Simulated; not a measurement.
**Li2O (Fm-3m): H_i (bond centre, by O), q = +1**

One charge state (+1) of a hydrogen interstitial in Li2O (Fm-3m), run in a cell of 81 host atoms with 1 H put in.

Calculated with an electronic-structure code; plane-wave PAW DFT, PBEsol; relaxation and single points of a defect supercell at fixed charge in a uniform background.

### 1. Set-up

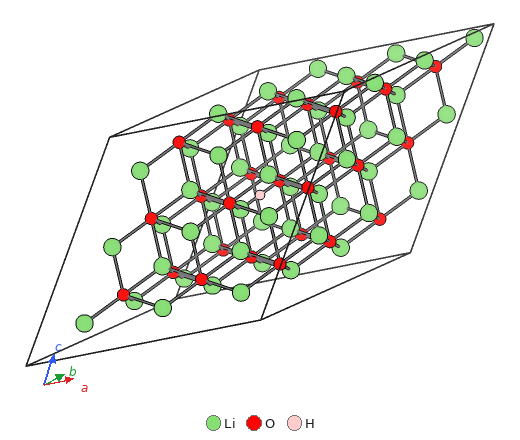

The starting structure, seen from a free direction (lithium green, oxygen red, hydrogen pink).

The cell holds 82 atoms: 54 Li, 27 O and 1 H. Cell: a = 9.712 Å, b = 9.712 Å, c = 9.712 Å, α = 60.0°, β = 60.0°, γ = 60.0°. It derives from Li2O (space group Fm-3m). Nearest the centre at fractional (0.625, 0.292, 0.625): H82 at 0.00 Å, O72 at 0.99 Å, Li31 at 0.99 Å, Li68 at 1.90 Å, Li44 at 1.90 Å, Li62 at 1.90 Å, Li40 at 2.49 Å, Li58 at 2.49 Å. The cell carries charge +1.

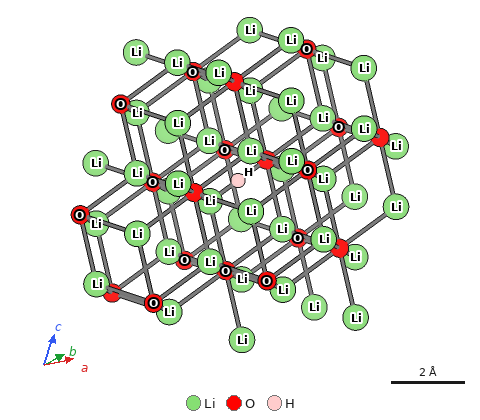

The atoms within 5 Å of the centre.

The host's dielectric constants go in as inputs: 2.94 for the electrons alone, 7.44 with the ions, from a response run on this crystal (DFPT, PBEsol) at that run's own cell.

The cell's shortest repeat is 9.7 Å.

### 2. Geometry, PBEsol

Each atom starts 0.05 Å or so off its site in a random direction: a symmetric start keeps its symmetry, and would miss off-centre moves and Jahn–Teller distortions. Forces are taken at one point at (¼, ¼, ¼). The cell holds 1 electron fewer than the neutral one, with a uniform background that keeps it neutral on the whole.

File qp1.relax/input.yaml:

```yaml
crystal:
  lattice:
    - [0.0, 6.86718926, 6.86718926]
    - [6.86718926, 0.0, 6.86718926]
    - [6.86718926, 6.86718926, 0.0]
  atoms:
    - { symbol: Li, position: [0.25, 0.25, 0.25] }
    - { symbol: Li, position: [0.08333333, 0.08333333, 0.08333333] }
    - { symbol: O, position: [0.0, 0.0, 0.0] }
    - { symbol: Li, position: [0.25, 0.25, 0.58333333] }
    - { symbol: Li, position: [0.08333333, 0.08333333, 0.41666667] }
    - { symbol: O, position: [0.0, 0.0, 0.33333333] }
    - { symbol: Li, position: [0.25, 0.25, 0.91666667] }
    - { symbol: Li, position: [0.08333333, 0.08333333, 0.75] }
    - { symbol: O, position: [0.0, 0.0, 0.66666667] }
    - { symbol: Li, position: [0.25, 0.58333333, 0.25] }
    - { symbol: Li, position: [0.08333333, 0.41666667, 0.08333333] }
    - { symbol: O, position: [0.0, 0.33333333, 0.0] }
    - { symbol: Li, position: [0.25, 0.58333333, 0.58333333] }
    - { symbol: Li, position: [0.08333333, 0.41666667, 0.41666667] }
    - { symbol: O, position: [0.0, 0.33333333, 0.33333333] }
    - { symbol: Li, position: [0.25, 0.58333333, 0.91666667] }
    - { symbol: Li, position: [0.08333333, 0.41666667, 0.75] }
    - { symbol: O, position: [0.0, 0.33333333, 0.66666667] }
    - { symbol: Li, position: [0.25, 0.91666667, 0.25] }
    - { symbol: Li, position: [0.08333333, 0.75, 0.08333333] }
    - { symbol: O, position: [0.0, 0.66666667, 0.0] }
    - { symbol: Li, position: [0.25, 0.91666667, 0.58333333] }
    - { symbol: Li, position: [0.08333333, 0.75, 0.41666667] }
    - { symbol: O, position: [0.0, 0.66666667, 0.33333333] }
    - { symbol: Li, position: [0.25, 0.91666667, 0.91666667] }
    - { symbol: Li, position: [0.08333333, 0.75, 0.75] }
    - { symbol: O, position: [0.0, 0.66666667, 0.66666667] }
    - { symbol: Li, position: [0.58333333, 0.25, 0.25] }
    - { symbol: Li, position: [0.41666667, 0.08333333, 0.08333333] }
    - { symbol: O, position: [0.33333333, 0.0, 0.0] }
    - { symbol: Li, position: [0.58333333, 0.25, 0.58333333] }
    - { symbol: Li, position: [0.41666667, 0.08333333, 0.41666667] }
    - { symbol: O, position: [0.33333333, 0.0, 0.33333333] }
    - { symbol: Li, position: [0.58333333, 0.25, 0.91666667] }
    - { symbol: Li, position: [0.41666667, 0.08333333, 0.75] }
    - { symbol: O, position: [0.33333333, 0.0, 0.66666667] }
    - { symbol: Li, position: [0.58333333, 0.58333333, 0.25] }
    - { symbol: Li, position: [0.41666667, 0.41666667, 0.08333333] }
    - { symbol: O, position: [0.33333333, 0.33333333, 0.0] }
    - { symbol: Li, position: [0.58333333, 0.58333333, 0.58333333] }
    - { symbol: Li, position: [0.41666667, 0.41666667, 0.41666667] }
    - { symbol: O, position: [0.33333333, 0.33333333, 0.33333333] }
    - { symbol: Li, position: [0.58333333, 0.58333333, 0.91666667] }
    - { symbol: Li, position: [0.41666667, 0.41666667, 0.75] }
    - { symbol: O, position: [0.33333333, 0.33333333, 0.66666667] }
    - { symbol: Li, position: [0.58333333, 0.91666667, 0.25] }
    - { symbol: Li, position: [0.41666667, 0.75, 0.08333333] }
    - { symbol: O, position: [0.33333333, 0.66666667, 0.0] }
    - { symbol: Li, position: [0.58333333, 0.91666667, 0.58333333] }
    - { symbol: Li, position: [0.41666667, 0.75, 0.41666667] }
    - { symbol: O, position: [0.33333333, 0.66666667, 0.33333333] }
    - { symbol: Li, position: [0.58333333, 0.91666667, 0.91666667] }
    - { symbol: Li, position: [0.41666667, 0.75, 0.75] }
    - { symbol: O, position: [0.33333333, 0.66666667, 0.66666667] }
    - { symbol: Li, position: [0.91666667, 0.25, 0.25] }
    - { symbol: Li, position: [0.75, 0.08333333, 0.08333333] }
    - { symbol: O, position: [0.66666667, 0.0, 0.0] }
    - { symbol: Li, position: [0.91666667, 0.25, 0.58333333] }
    - { symbol: Li, position: [0.75, 0.08333333, 0.41666667] }
    - { symbol: O, position: [0.66666667, 0.0, 0.33333333] }
    - { symbol: Li, position: [0.91666667, 0.25, 0.91666667] }
    - { symbol: Li, position: [0.75, 0.08333333, 0.75] }
    - { symbol: O, position: [0.66666667, 0.0, 0.66666667] }
    - { symbol: Li, position: [0.91666667, 0.58333333, 0.25] }
    - { symbol: Li, position: [0.75, 0.41666667, 0.08333333] }
    - { symbol: O, position: [0.66666667, 0.33333333, 0.0] }
    - { symbol: Li, position: [0.91666667, 0.58333333, 0.58333333] }
    - { symbol: Li, position: [0.75, 0.41666667, 0.41666667] }
    - { symbol: O, position: [0.66666667, 0.33333333, 0.33333333] }
    - { symbol: Li, position: [0.91666667, 0.58333333, 0.91666667] }
    - { symbol: Li, position: [0.75, 0.41666667, 0.75] }
    - { symbol: O, position: [0.66666667, 0.33333333, 0.66666667] }
    - { symbol: Li, position: [0.91666667, 0.91666667, 0.25] }
    - { symbol: Li, position: [0.75, 0.75, 0.08333333] }
    - { symbol: O, position: [0.66666667, 0.66666667, 0.0] }
    - { symbol: Li, position: [0.91666667, 0.91666667, 0.58333333] }
    - { symbol: Li, position: [0.75, 0.75, 0.41666667] }
    - { symbol: O, position: [0.66666667, 0.66666667, 0.33333333] }
    - { symbol: Li, position: [0.91666667, 0.91666667, 0.91666667] }
    - { symbol: Li, position: [0.75, 0.75, 0.75] }
    - { symbol: O, position: [0.66666667, 0.66666667, 0.66666667] }
    - { symbol: H, position: [0.625, 0.291667, 0.625] }
  host:
    repeats: [3, 3, 3]
    atoms:
      - { symbol: Li, position: [0.75, 0.75, 0.75] }
      - { symbol: Li, position: [0.25, 0.25, 0.25] }
      - { symbol: O, position: [0.0, 0.0, 0.0] }
total_charge: 1
basis:
  ecutwfc: 420
  xc_grid: 2
hamiltonian:
  xc: pbesol
  pseudopotentials: { kind: paw, paw: { folder: soft_1 }, xc_functional: pbe }
kpoints:
  mp_grid: { grid: [1, 1, 1], shift: [0.25, 0.25, 0.25] }
scf:
  occupations: { method: fixed }
  max_iter: 80
output:
  forces: true
  charged_corrections:
    epsilon: 2.94
    static_epsilon: 7.44
    defect_position: [0.625, 0.291667, 0.625]
relax:
  f_tol: 0.02
  max_steps: 80
  random_displacement: { amplitude: 0.05, seed: 872 }
checkpoint:
  write: "../qp1.relax.run"
  compress: false
  write_wavefunctions: true
  write_every: 100000
```

Launch:

```console
$ dft run input.yaml --threads 4 --pin off --max-ram 7536MiB --backend cpu --events-out ev --progress --plain --runs-dir out
```

Numbers of over 12 decimals in the logs are rounded to 6 here.

Output:

```text
[... repeated set-up lines and file paths are left out, and long positions are rounded to six places ...]
Engine: dft, x86_64-unknown-linux-gnu
Pseudopotentials: kind: paw
Pseudopotential: Li, paw, valence charge 3, recommended cutoff 420 eV (normal), soft_1/Li.paw
Pseudopotential: O, paw, valence charge 6, recommended cutoff 420 eV (normal), soft_1/O.paw
Pseudopotential: H, paw, valence charge 1, recommended cutoff 420 eV (normal), soft_1/H.paw
Functional definition: PBEsol
  exchange = pbesol_x
  correlation = pbesol_c
Crystal: 82 atoms, lattice volume = 647.690 Å³
Basis set: ecut = 420 eV, 12627 PW (Γ), exchange–correlation on 144×144×144 points (8 copies of the dense FFT grid, shifted against one another)
Bands: 244, of which v1, the nominal top of the filled ones, is band 162 counted from 1 (161 counted from 0)
Symmetry: 1 space group operations
k-points: 1
Non-local potential: Li, projectors of the file, l = 0: 3, l = 1: 2, l = 2: 1
Non-local potential: O, projectors of the file, l = 0: 2, l = 1: 2, l = 2: 1
Non-local potential: H, projectors of the file, l = 0: 2, l = 1: 1
PAW form: soft (Blöchl's): semilocal exchange-correlation on the pseudo side does not see the compensation charge
PAW frozen core: O, regenerated for the run's functional, and the local potential with it (the file was generated under x = pbe(κ = 0.804, μ = 0.219515), c = pbe(β = 0.066725))
PAW one-centre angular grid: Li, 110 points (default); XC on 64 Gauss nodes
PAW one-centre angular grid: O, 110 points (default); XC on 64 Gauss nodes
PAW one-centre angular grid: H, 110 points (default); XC on 64 Gauss nodes
Initial density: superposition of atomic densities (chi_scale 0.1, normalization cell, long waves kept (reshape's long-wave potential 0.07 eV rms))
Initial wavefunctions: pseudopotential atomic-orbital guess
Functional: x = pbesol(κ = 0.804, μ = 0.123457), c = pbesol(β = 0.046)
SCF iter   1: F=—  HF=-26201.683799 eV  |F-HF|=—  |Δ(HF+E_count)|=         —  Δρ=5.25e-2  dr2=1.41e1  ethr=3.10e-3  ⟨swp⟩=4.0  Hψ=720  notcnv=0  defer=75
preconditioner: auto → Resta (q_TF=auto, 2.431 Å⁻¹)  ε∞=2.9  [insulator: Δε(μ)=5.365 eV  Ē_g=15.668 eV  n_scr=168 (ndim 8)  ℏωp=21.4 eV  f_vac=0.000  ε∞_Penn≈2.9]
SCF iter   2: F=—  HF=-26201.455191 eV  |F-HF|=—  |Δ(HF+E_count)|=   2.29e-1  Δρ=3.08e-2  dr2=4.82e0  ethr=3.10e-3  ⟨swp⟩=2.0  Hψ=338  notcnv=0  defer=77
SCF iter   3: F=—  HF=-26202.269334 eV  |F-HF|=—  |Δ(HF+E_count)|=   8.14e-1  Δρ=1.53e-2  dr2=1.21e0  ethr=1.49e-3  ⟨swp⟩=2.0  Hψ=365  notcnv=0  defer=77
SCF iter   4: F=—  HF=-26202.004553 eV  |F-HF|=—  |Δ(HF+E_count)|=   2.65e-1  Δρ=2.34e-3  dr2=2.76e-2  ethr=3.72e-4  ⟨swp⟩=4.0  Hψ=363  notcnv=0  defer=79
SCF iter   5: F=—  HF=-26202.032146 eV  |F-HF|=—  |Δ(HF+E_count)|=   2.76e-2  Δρ=1.55e-3  dr2=1.17e-2  ethr=8.52e-6  ⟨swp⟩=2.0  Hψ=360  notcnv=0  defer=80
SCF iter   6: F=—  HF=-26202.029753 eV  |F-HF|=—  |Δ(HF+E_count)|=   2.39e-3  Δρ=2.72e-4  dr2=2.89e-4  ethr=3.62e-6  ⟨swp⟩=2.0  Hψ=279  notcnv=0  defer=80
SCF iter   7: F=—  HF=-26202.030447 eV  |F-HF|=—  |Δ(HF+E_count)|=   6.94e-4  Δρ=1.20e-4  dr2=7.65e-5  ethr=8.93e-8  ⟨swp⟩=2.0  Hψ=277  notcnv=0  defer=78
SCF iter   8: F=—  HF=-26202.030461 eV  |F-HF|=—  |Δ(HF+E_count)|=   1.46e-5  Δρ=5.75e-5  dr2=1.34e-5  ethr=2.36e-8  ⟨swp⟩=2.0  Hψ=277  notcnv=0  defer=78
SCF iter   9: F=-26202.030465 eV  HF=-26202.030465 eV  |F-HF|=2.75e-7  |Δ(HF+E_count)|=   3.26e-6  Δρ=1.54e-5  dr2=9.41e-7  ethr=3.09e-9  ⟨swp⟩=3.0  Hψ=516  notcnv=0
SCF 1 converged in 9 iterations: F = -26202.030465 eV  dr2 = 9.41e-7
  greatest PAW one-centre occupation: 1.000 electrons in one spin orbital (limit 2), on the Li atom at site 60 (counted from 0), in its partial waves of l = 0
relax step   1: F+E_penalty+E_count = -26202.03046497 eV  Δ(F+E_penalty+E_count) = +0.000e0 eV  max|allowed force component| = 7.790e0 eV/Å  Δτ_max = 0.0000 Å  (9 SCF iters, dr2 threshold 1.00e-5 eV, accepted)
[... the SCF cycles and remarks between the steps are left out from here to the last step ...]
relax step   2: F+E_penalty+E_count = -26204.26282901 eV  Δ(F+E_penalty+E_count) = -2.232e0 eV  max|allowed force component| = 4.648e0 eV/Å  Δτ_max = 0.1231 Å  (6 SCF iters, dr2 threshold 1.00e-4 eV, accepted)
relax step   3: F+E_penalty+E_count = -26205.67066444 eV  Δ(F+E_penalty+E_count) = -1.408e0 eV  max|allowed force component| = 2.280e0 eV/Å  Δτ_max = 0.2000 Å  (6 SCF iters, dr2 threshold 1.00e-4 eV, accepted)
relax step   4: F+E_penalty+E_count = -26205.99786418 eV  Δ(F+E_penalty+E_count) = -3.272e-1 eV  max|allowed force component| = 2.452e0 eV/Å  Δτ_max = 0.1611 Å  (5 SCF iters, dr2 threshold 1.00e-4 eV, accepted)
relax step   5: F+E_penalty+E_count = -26206.32002492 eV  Δ(F+E_penalty+E_count) = -3.222e-1 eV  max|allowed force component| = 5.334e-1 eV/Å  Δτ_max = 0.1950 Å  (6 SCF iters, dr2 threshold 1.00e-4 eV, accepted)
relax step   6: F+E_penalty+E_count = -26206.37847568 eV  Δ(F+E_penalty+E_count) = -5.845e-2 eV  max|allowed force component| = 1.015e-1 eV/Å  Δτ_max = 0.2000 Å  (6 SCF iters, dr2 threshold 1.78e-5 eV, accepted)
relax step   7: F+E_penalty+E_count = -26206.39585422 eV  Δ(F+E_penalty+E_count) = -1.738e-2 eV  max|allowed force component| = 7.912e-2 eV/Å  Δτ_max = 0.2000 Å  (7 SCF iters, dr2 threshold 6.43e-7 eV, accepted)
relax step   8: F+E_penalty+E_count = -26206.41503312 eV  Δ(F+E_penalty+E_count) = -1.918e-2 eV  max|allowed force component| = 5.914e-2 eV/Å  Δτ_max = 0.2000 Å  (9 SCF iters, accepted)
relax step   9: F+E_penalty+E_count = -26206.41626770 eV  Δ(F+E_penalty+E_count) = -1.235e-3 eV  max|allowed force component| = 7.779e-3 eV/Å  Δτ_max = 0.0499 Å  (5 SCF iters, dr2 threshold 1.95e-6 eV, accepted)
iter 1 solved again at ethr=4.46e-10 eV; its pass at ethr=3.10e-3 eV (dr2=1.45e-6 eV) is discarded
SCF iter   1: F=—  HF=-26206.416561 eV  |F-HF|=—  |Δ(HF+E_count)|=         —  Δρ=1.72e-5  dr2=1.45e-6  ethr=4.46e-10  ⟨swp⟩=1.0  Hψ=558  notcnv=0  defer=78
SCF iter   2: F=—  HF=-26206.416268 eV  |F-HF|=—  |Δ(HF+E_count)|=   2.93e-4  Δρ=6.10e-6  dr2=2.17e-7  ethr=4.46e-10  ⟨swp⟩=3.0  Hψ=329  notcnv=0  defer=78
SCF iter   3: F=-26206.416268 eV  HF=-26206.416268 eV  |F-HF|=1.54e-8  |Δ(HF+E_count)|=   2.74e-9  Δρ=2.96e-6  dr2=6.35e-8  ethr=3.09e-11  ⟨swp⟩=4.0  Hψ=586  notcnv=0
SCF 10 converged in 3 iterations: F = -26206.416268 eV  dr2 = 6.35e-8
relax step  10: F+E_penalty+E_count = -26206.41626843 eV  Δ(F+E_penalty+E_count) = -7.302e-7 eV  max|allowed force component| = 7.441e-3 eV/Å  Δτ_max = 0.0000 Å  (3 SCF iters, accepted)
NSCF: frozen V_eff on 1 k-points
the band table was solved once a step of the walk had ended and its energy, with any forces and stress, was formed, with the checks that follow a solve (1188 applications of the Hamiltonian). They found nothing against the state; [...]
SCF converged after 3 iterations
Free energy (F): -26206.416268 eV
Harris-Foulkes:  -26206.416268 eV  (|F-HF|=1.54e-8)
Internal energy: -26206.416268 eV  (E = F + TS)
E sigma→0 (E₀):  -26206.416268 eV
Fermi energy:    2.967721 eV
--- Per-component energies (eV) ---
  E_band       = -4611.370871
  E_kinetic    = 5535.693789
  E_local      = -15520.983118  (includes V_loc(G=0)·N_el)
  E_nonlocal   = 388.663939
  E_hartree    = 5099.622299
  E_xc         = -2445.106508
  E_vxc        = -3147.903044  (∫ρ·V_xc dr)
  E_paw        = -5465.027785  (= ΣΔE_a)
  E_vpaw       = -2066.122806  (= ΣTr[D̂ρ^β])
  E_aug_tail   = 0.036035  (compensation charges beyond the density's cutoff)
  E_ewald      = -13800.267694
  E_core_change = 0.952774  (= ΣΔE_core)
  E_smearing   = -0.000000  (= −TS)
  E_closure    = 0.000000  (closes the sum)
  E_deformation_potential = 17.803399  (in the stress; not in F)
  Σ components = -26206.416268   (vs F -26206.416268, Δ=0.00e0)
--- Forces (eV/Å), atoms counted from 1 ---
  atom   1  Li     0.00126528    -0.00022899    -0.00375358
  atom   2  Li     0.00138099    -0.00155146     0.00235456
  [... 28 atoms left out ...]
  atom  31  Li     0.00056573     0.00126784    -0.00265896
  [... 2 atoms left out ...]
  atom  34  Li     0.00092871    -0.00084321    -0.00500863
  [... 5 atoms left out ...]
  atom  40  Li     0.00101375    -0.00201664    -0.00423829
  [... 3 atoms left out ...]
  atom  44  Li    -0.00046602     0.00049212     0.00470742
  [... 13 atoms left out ...]
  atom  58  Li     0.00112485     0.00317325    -0.00092656
  [... 3 atoms left out ...]
  atom  62  Li     0.00007651     0.00568148     0.00199531
  [... 5 atoms left out ...]
  atom  68  Li    -0.00070808    -0.00160164     0.00563541
  atom  69  O     -0.00025741    -0.00039938     0.00001199
  [... 2 atoms left out ...]
  atom  72  O      0.00278731     0.00260478     0.00171880
  [... 9 atoms left out ...]
  atom  82  H     -0.00744063    -0.00002504    -0.00126122
  max |Σ_I F_I| component: 4.67e-5 eV/Å
--- Charged-cell corrections in eV (Makov–Payne, q = +1.000 e, ε = 7.440) ---
  F (periodic)     = -26206.416268  (uncorrected; the corrections below are reported, never added to it)
  E_corr1          = +0.323047  (monopole, q²α_M/2εL)
  F Makov-Payne    = -26206.093221  (F + E_corr1; no measured alignment; for a localised charge, not one spread in a band: unchecked)
  no potential alignment in this run, which stands beside a crystal: run the host's input off dft write-host-input, and read the two finished runs by dft place-levels (neither reads a slab, a wire or a sheet, whose cell leaves a vacuum)
--- Band table (eV) ---
  k-point 0: bands = ["-39.3978", "-39.3698", "-39.3684", "-39.3426", [... 236 left out ...] "16.1986", "16.2279", "16.2356", "16.2872"]
--- Relaxed structure (10 steps of the walk, 10 accepted, 0 SCFs on fresh bases) ---
  F+E_penalty+E_count = -26206.41626843 eV   max|allowed force component| = 7.441e-3 eV/Å
  atoms:
    - { symbol: Li, position: [0.248763, 0.251164, 0.250150] }
    - { symbol: Li, position: [0.082460, 0.082778, 0.084134] }
    [... 28 atoms left out ...]
    - { symbol: Li, position: [0.563175, 0.244301, 0.576636] }
    [... 2 atoms left out ...]
    - { symbol: Li, position: [0.579999, 0.244501, 0.926631] }
    [... 5 atoms left out ...]
    - { symbol: Li, position: [0.579999, 0.594273, 0.576871] }
    [... 3 atoms left out ...]
    - { symbol: Li, position: [0.405500, 0.419304, 0.751836] }
    [... 13 atoms left out ...]
    - { symbol: Li, position: [0.942998, 0.245455, 0.577777] }
    [... 3 atoms left out ...]
    - { symbol: Li, position: [0.754649, 0.054925, 0.767807] }
    [... 5 atoms left out ...]
    - { symbol: Li, position: [0.754663, 0.435351, 0.387449] }
    - { symbol: O, position: [0.664233, 0.335124, 0.336279] }
    [... 2 atoms left out ...]
    - { symbol: O, position: [0.666673, 0.333239, 0.665607] }
    [... 9 atoms left out ...]
    - { symbol: H, position: [0.734809, 0.261781, 0.594265] }
```

Run time: 28 s. Hardware: 4 threads of Intel Xeon 6975P-C (Granite Rapids), shared host; peak memory 1.3 GiB; 100 s of CPU time.

The steps of the relaxation:

```
step  energy less that of the first step (eV)  largest force component (eV/Å)
   1                                   0.0000                          7.7902
   2                                  -2.2324                          4.6484
   3                                  -3.6402                          2.2803
   4                                  -3.9674                          2.4516
   5                                  -4.2896                          0.5334
   6                                  -4.3480                          0.1015
   7                                  -4.3654                          0.0791
   8                                  -4.3846                          0.0591
   9                                  -4.3858                          0.0078
  10                                  -4.3858                          0.0074
```

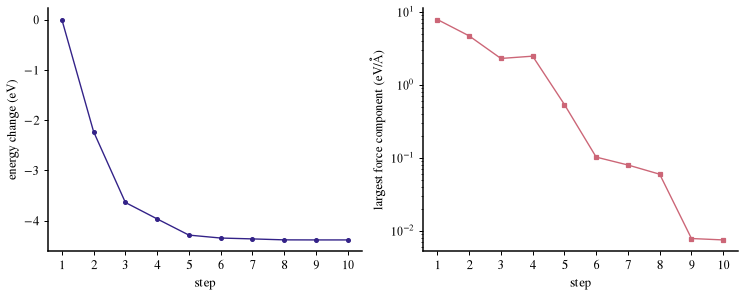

Energy and largest force along the relaxation.

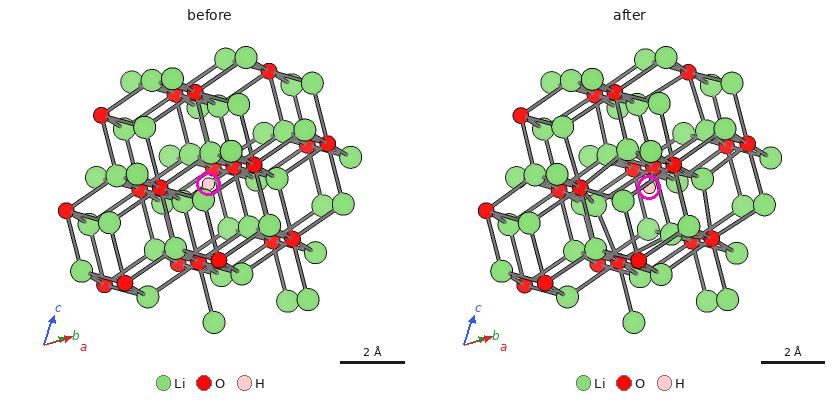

Before and after: the atoms that start within 5 Å of the centre. H82, which moves most, is ringed if it is among them.

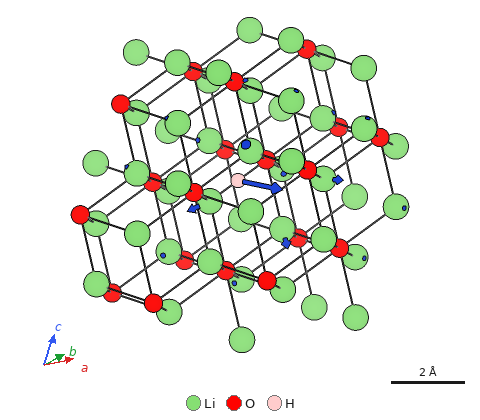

Displacements in the relaxation from the typed sites near the centre, exaggerated, the mean shift taken out; the longest in the cell stands for 0.88 Å.

The atoms that moved most (Å, from the sites as typed, ahead of the random displacement, the mean shift of all atoms taken out):

```
atom      dx      dy      dz  length
 H82  -0.418   0.546   0.546   0.878
Li31  -0.087  -0.181  -0.181   0.270
Li62  -0.075   0.157  -0.166   0.241
Li68  -0.074  -0.166   0.157   0.240
Li58  -0.071   0.146   0.147   0.219
Li44   0.029  -0.061  -0.062   0.091
Li40   0.029  -0.064   0.049   0.086
Li34   0.029   0.049  -0.064   0.085
```

The largest force component ends at 0.0074 eV/Å, within the tolerance of 0.02 eV/Å. The energy fell by 4.39 eV, counted from the randomly displaced start.

Neighbours of H82 at the end:

```
atom  distance (Å)
 O72         0.981
Li31         1.853
Li68         1.861
Li62         1.862
Li58         1.876
 O63         2.588
 O69         2.588
  O9         2.625
 O15         2.625
```

(Part 1 of 2 ends here.)

[Logs are printed without paths, hosts, clocks, repeated set-up lines and the standing remarks that a program may print on its own settings, such as how far it seeks lower states.]

[Hosts, paths, dates, database ids (printed as entryN), source tags and the programs' standing remarks are cut or masked in the printed files.]

[A defect's name tells the site on which it was built; relaxed atoms can leave that site.]

[For some hosts the program warned that the k-mesh of the response run may be too coarse for force constants and the static dielectric constant; such warnings are not shown here.]
